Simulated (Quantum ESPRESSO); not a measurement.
**Collinear magnetic orders of SmP with Quantum ESPRESSO**

Wanted: the moments of SmP and the energy of each order that was tried.

Method: PBE with U = 6 eV on Sm f (atomic projectors); plane waves with SSSP 1.3 efficiency PBE potentials, no spin-orbit coupling, in Quantum ESPRESSO 7.5.

## (1) Starting point

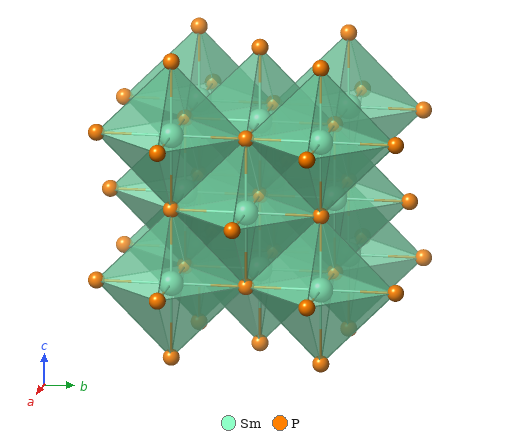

The cell as given, slightly off an axis (samarium green, phosphorus orange). This picture shows the conventional cell, with its axes. Some periodic images of atoms are drawn too.

The cell comes from the Crystallography Open Database.

## (2) Run 1 (ferro +)

The signs are those of the starting moments on the seeded atoms, the atoms that are given a moment.

Input file pw.in:

```
&CONTROL
  calculation = 'scf'
  prefix = 'pwscf'
  outdir = './tmp'
  pseudo_dir = './pseudo'
  disk_io = 'nowf'
/
&SYSTEM
  ibrav = 0
  nat = 2
  ntyp = 2
  ecutwfc = 50
  ecutrho = 400
  nbnd = 20
  occupations = 'smearing'
  smearing = 'fd'
  degauss = 0.00734986
  nspin = 2
  starting_magnetization(1) = 0.3125
  starting_magnetization(2) = 0
/
&ELECTRONS
  conv_thr = 4d-09
  electron_maxstep = 150
  mixing_beta = 0.3
/
ATOMIC_SPECIES
Sm    150.3600 Sm.paw.z_16.atompaw.wentzcovitch.v1.2.upf
P      30.9738 P.pbe-n-rrkjus_psl.1.0.0.UPF
CELL_PARAMETERS angstrom
   0.0000000000    2.8800000000    2.8800000000
   2.8800000000    0.0000000000    2.8800000000
   2.8800000000    2.8800000000    0.0000000000
ATOMIC_POSITIONS crystal
Sm      0.0000000000    0.0000000000    0.0000000000
P       0.5000000000    0.5000000000    0.5000000000
K_POINTS automatic
8 8 8 0 0 0
HUBBARD {atomic}
U Sm-4f 6.0000
```

Command:

```
> OMP_NUM_THREADS=1 mpirun -n 2 pw.x -nk 2 -in pw.in > pw.out
```

Log:

```text
Program PWSCF v.7.5 starts

     file Sm.paw.z_16.atompaw.wentzcovitch.v1.2.upf: wavefunction(s)  6S 0P 5D 0D 4F 0F renormalized
     Message from routine setup:
     using ibrav=0 with symmetry is DISCOURAGED, use correct ibrav instead

     K-points division:     npool     =       2
     Subspace diagonalization in iterative solution of the eigenvalue problem:

     G-vector sticks info
     --------------------
     sticks:   dense  smooth     PW     G-vecs:    dense   smooth      PW
     Sum        1639     823    253                43655    15473    2637

     Using Slab Decomposition

     bravais-lattice index     =            0
     lattice parameter (alat)  =       7.6967  a.u.
     unit-cell volume          =     322.4067 (a.u.)^3
     number of atoms/cell      =            2
     number of atomic types    =            2
     number of electrons       =        21.00
     number of Kohn-Sham states=           20
     kinetic-energy cutoff     =      50.0000  Ry
     charge density cutoff     =     400.0000  Ry
     scf convergence threshold =      4.0E-09
     mixing beta               =       0.3000
     number of iterations used =            8  plain     mixing
     Exchange-correlation= PBE
                           (   1   4   3   4   0   0   0)
     Hubbard projectors: atomic
     Hubbard parameters of DFT+U (Dudarev formulation) in eV:
     U(Sm-4f) =  6.0000

     Internal variables: lda_plus_u =T, lda_plus_u_kind = 0

     Internal variables: orbital_resolved =F, hub_pot_fix =F, apply_U = F

     celldm(1)=   7.696732  celldm(2)=   0.000000  celldm(3)=   0.000000
     celldm(4)=   0.000000  celldm(5)=   0.000000  celldm(6)=   0.000000

     crystal axes: (cart. coord. in units of alat)
               a(1) = (   0.000000   0.707107   0.707107 )
               a(2) = (   0.707107   0.000000   0.707107 )
               a(3) = (   0.707107   0.707107   0.000000 )

     reciprocal axes: (cart. coord. in units 2 pi/alat)
               b(1) = ( -0.707107  0.707107  0.707107 )
               b(2) = (  0.707107 -0.707107  0.707107 )
               b(3) = (  0.707107  0.707107 -0.707107 )

     PseudoPot. # 1 for Sm read from file:
     Sm.paw.z_16.atompaw.wentzcovitch.v1.2.upf
     Pseudo is Projector augmented-wave + core cor, Zval = 16.0
     Generated using ATOMPAW code
     Shape of augmentation charge: BESSEL
     Using radial grid of 1107 points,  8 beta functions with:
                l(1) =   0
                l(2) =   0
                l(3) =   1
                l(4) =   1
                l(5) =   2
                l(6) =   2
                l(7) =   3
                l(8) =   3
     Q(r) pseudized with 0 coefficients

     PseudoPot. # 2 for P  read from file:
     P.pbe-n-rrkjus_psl.1.0.0.UPF
     Pseudo is Ultrasoft + core correction, Zval =  5.0
     Generated using "atomic" code by A. Dal Corso  v.5.1
     Using radial grid of 1147 points,  6 beta functions with:
                l(1) =   0
                l(2) =   0
                l(3) =   1
                l(4) =   1
                l(5) =   2
                l(6) =   2
     Q(r) pseudized with 0 coefficients

     atomic species   valence    mass     pseudopotential
     Sm               16.00   150.36000     Sm( 1.00)
     P                 5.00    30.97380     P ( 1.00)

     Starting magnetic structure
     atomic species   magnetization
     Sm              0.312
     P               0.000

     48 Sym. Ops., with inversion, found

   Cartesian axes

     site n.     atom                  positions (alat units)
         1        Sm     tau(   1) = (   0.0000000   0.0000000   0.0000000  )
         2        P      tau(   2) = (   0.7071068   0.7071068   0.7071068  )

     number of k points=    29  Fermi-Dirac smearing, width (Ry)=  0.0073
                       cart. coord. in units 2pi/alat
        k(    1) = (   0.0000000   0.0000000   0.0000000), wk =   0.0019531
        k(    2) = (   0.0883883   0.0883883  -0.0883883), wk =   0.0156250
        k(    3) = (   0.1767767   0.1767767  -0.1767767), wk =   0.0156250
        k(    4) = (   0.2651650   0.2651650  -0.2651650), wk =   0.0156250
        k(    5) = (  -0.3535534  -0.3535534   0.3535534), wk =   0.0078125
        [... 24 further k-points ...]

     Dense  grid:    43655 G-vectors     FFT dimensions: (  50,  50,  50)

     Smooth grid:    15473 G-vectors     FFT dimensions: (  36,  36,  36)

     Generating pointlists ...
     new r_m :   0.2917 (alat units)  2.2450 (a.u.) for type    1
     new r_m :   0.2917 (alat units)  2.2450 (a.u.) for type    2

     Initial potential from superposition of free atoms

     starting charge      20.9942, renormalised to      21.0000

     STARTING HUBBARD OCCUPATIONS:

     =================== HUBBARD OCCUPATIONS ===================
     ------------------------ ATOM    1 ------------------------
     Tr[ns(  1)] (up, down, total) =   5.00000  0.00000  5.00000
     Atomic magnetic moment for atom   1 =   5.00000
     [... lines left out ...]
     Number of occupied Hubbard levels =    5.0000

     Atomic wfc used for Hubbard projectors are NOT orthogonalized

     Starting wfcs are   36 randomized atomic wfcs
     Checking if some PAW data can be deallocated...

     Self-consistent Calculation

     iteration #  1     ecut=    50.00 Ry     beta= 0.30
     Davidson diagonalization with overlap
     ethr =  1.00E-02,  avg # of iterations =  2.9

     =================== HUBBARD OCCUPATIONS ===================
     ------------------------ ATOM    1 ------------------------
     Tr[ns(  1)] (up, down, total) =   6.90199  0.01378  6.91577
     Atomic magnetic moment for atom   1 =   6.88821
     [... lines left out ...]
     Number of occupied Hubbard levels =    6.9158

     total energy              =    -617.60643178 Ry
     estimated scf accuracy    <       1.75752584 Ry

     total magnetization       =     7.51 Bohr mag/cell
     absolute magnetization    =     7.51 Bohr mag/cell

     iteration #  2     ecut=    50.00 Ry     beta= 0.30
     Davidson diagonalization with overlap
     ethr =  8.37E-03,  avg # of iterations =  2.5

     total energy              =    -617.70301745 Ry
     estimated scf accuracy    <       4.83556486 Ry

     total magnetization       =     3.89 Bohr mag/cell
     absolute magnetization    =     3.97 Bohr mag/cell

     iteration #  3     ecut=    50.00 Ry     beta= 0.30
     Davidson diagonalization with overlap
     ethr =  8.37E-03,  avg # of iterations =  1.2

     total energy              =    -618.25935802 Ry
     estimated scf accuracy    <       0.14178849 Ry

     total magnetization       =     6.08 Bohr mag/cell
     absolute magnetization    =     6.16 Bohr mag/cell

     [... further iterations left out ...]

     iteration # 32     ecut=    50.00 Ry     beta= 0.30
     Davidson diagonalization with overlap
     ethr =  8.66E-09,  avg # of iterations =  1.1

     total energy              =    -618.28877675 Ry
     estimated scf accuracy    <       0.00000981 Ry

     total magnetization       =     5.41 Bohr mag/cell
     absolute magnetization    =     5.87 Bohr mag/cell

     iteration # 33     ecut=    50.00 Ry     beta= 0.30
     Davidson diagonalization with overlap
     ethr =  8.66E-09,  avg # of iterations =  1.0

     total energy              =    -618.28877793 Ry
     estimated scf accuracy    <       0.00000026 Ry

     total magnetization       =     5.41 Bohr mag/cell
     absolute magnetization    =     5.87 Bohr mag/cell

     iteration # 34     ecut=    50.00 Ry     beta= 0.30
     Davidson diagonalization with overlap
     ethr =  1.25E-09,  avg # of iterations =  1.2

     total energy              =    -618.28877801 Ry
     estimated scf accuracy    <       0.00000002 Ry

     total magnetization       =     5.41 Bohr mag/cell
     absolute magnetization    =     5.87 Bohr mag/cell

     iteration # 35     ecut=    50.00 Ry     beta= 0.30
     Davidson diagonalization with overlap
     ethr =  1.06E-10,  avg # of iterations =  2.3

     Magnetic moment per site  (integrated on atomic sphere of radius R)
     atom   1 (R=0.292)  charge= 13.4253  magn=  5.5036
     atom   2 (R=0.292)  charge=  4.1062  magn= -0.2090

     End of self-consistent calculation

     =================== HUBBARD OCCUPATIONS ===================
     ------------------------ ATOM    1 ------------------------
     Tr[ns(  1)] (up, down, total) =   5.69258  0.02129  5.71387
     Atomic magnetic moment for atom   1 =   5.67129
     [... lines left out ...]
     Number of occupied Hubbard levels =    5.7139

     [... lines left out ...]
     the Fermi energy is     9.9670 ev

!    total energy              =    -618.28877802 Ry
     estimated scf accuracy    <          2.9E-10 Ry
     smearing contrib. (-TS)   =      -0.01735768 Ry
     internal energy E=F+TS    =    -618.27142034 Ry

     The total energy is F=E-TS. E is the sum of the following terms:
     one-electron contribution =     -57.36025401 Ry
     hartree contribution      =      45.43418848 Ry
     xc contribution           =     -23.30899872 Ry
     ewald contribution        =    -134.38009737 Ry
     Hubbard energy            =       0.23901426 Ry
     one-center paw contrib.   =    -448.89527298 Ry

     total magnetization       =     5.41 Bohr mag/cell
     absolute magnetization    =     5.87 Bohr mag/cell

     convergence has been achieved in  35 iterations

=------------------------------------------------------------------------------=
   JOB DONE.
=------------------------------------------------------------------------------=
```

It took 1.9 min on 2 MPI ranks of Arm Neoverse V2, shared host; peak memory 0.59 GiB; 3.9 min of CPU time.

Spin moment in the atom's sphere by atom:

| atom | spin moment in the atom's sphere (μB) |
| --- | --- |
| Sm1 | 5.50 |
| P2 | -0.21 |

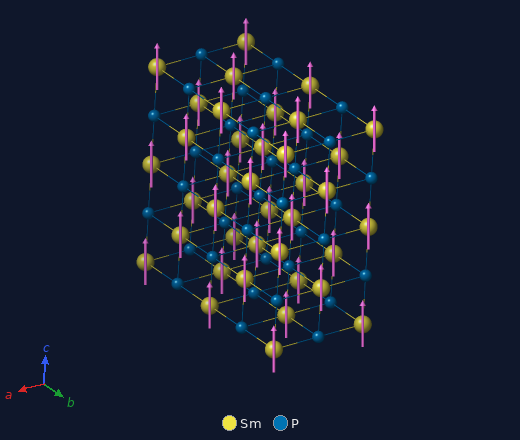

Spin moment in the atom's sphere as arrows, the longest 5.50 μB. Up and down stand for the sign. Arrows give size and sign along the axis of quantisation, drawn up and down the page. 1×2×2 conventional cells are drawn. Some periodic images of atoms are drawn too.

Numbers from this step:

* smearing term TS: 0.2362 eV
* magnetization: 5.406 μB
* absolute magnetization: 5.867 μB
* final state: ferromagnetic

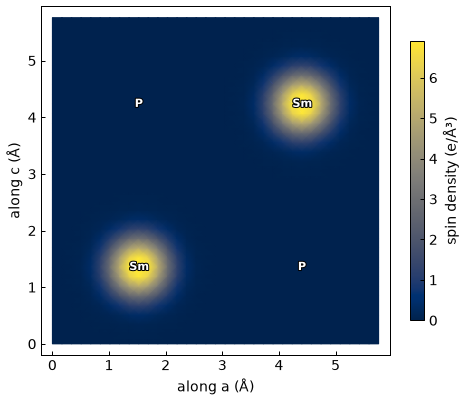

Spin density in the ac plane of the conventional cell at fractional y = 0.000, with atoms of Sm and P within 0.2 Å of it. The map starts off the cell's origin, so that atoms lie inside it.

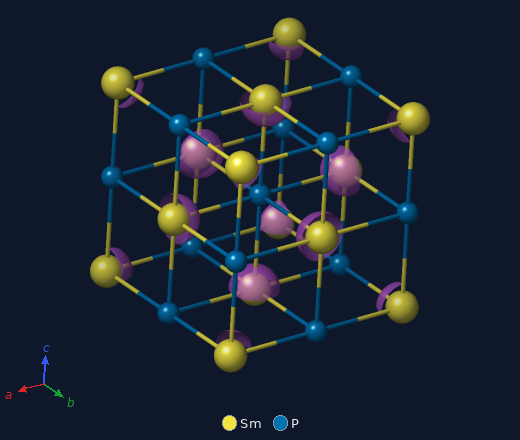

Surface of spin density = 1.1 e/Å³, which holds about 70 % of the integral of its size.

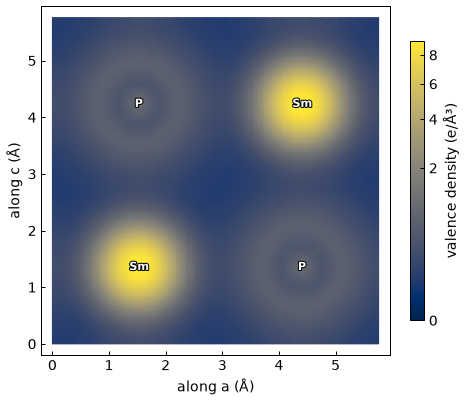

Valence density in the ac plane of the conventional cell at fractional y = 0.000, with atoms of Sm and P within 0.2 Å of it. It is the smooth field of the valence electrons, not physical close to the nuclei. The map starts off the cell's origin, so that atoms lie inside it. The colour scale is stretched toward low values.

[end of part 1 of 2]

[Logs and program files are shortened in this print: banners, set-up blocks, solver, clock and traceback lines can be left out without a mark of their own.]

[Logs are printed without paths, hosts, clocks, repeated set-up lines and the standing remarks that a program may print on its own settings, such as how far it seeks lower states.]

[Hosts, paths, dates, database ids (printed as entryN), source tags and the programs' standing remarks are cut or masked in the printed files.]

[Where a cell is said to come from a database of computed structures, the database is the Materials Project.]
